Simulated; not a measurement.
# Band structure of MoSeS

A single layer of MoSeS with a hexagonal cell, 3.2 Å from its lowest to its highest nuclei; a = 3.251 Å in the plane. The bands below were computed with PBE (a plane-wave cutoff of 420 eV and 9 × 9 × 1 k-points). Zero is the top of the valence band.

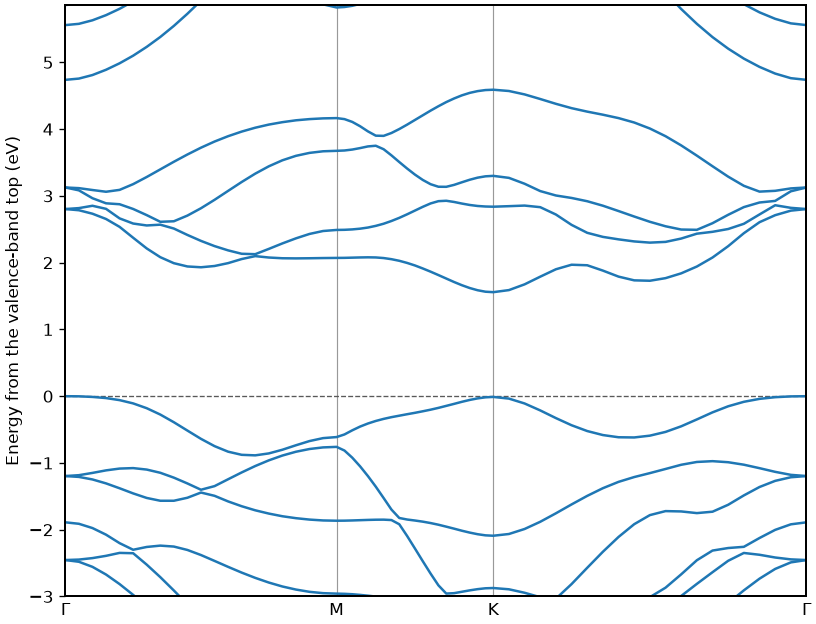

On the lines shown, the highest filled state is at Γ, the lowest empty one at K. That makes an indirect gap of 1.56 eV. Vertical transitions start at 1.57 eV, at K. Another maximum, at K, lies only 11 meV lower. PBE as a rule gives too small a gap, so the measured one is probably larger. The run leaves out spin–orbit coupling, which splits some of these bands by up to a few tenths of an eV.

Run time: 3.7 s on 4 threads of Intel Xeon 6975P-C (Granite Rapids), shared host (SCF and bands, PBE, MoSeS, 3 atoms, k-mesh 9×9×1, cutoff 420 eV).
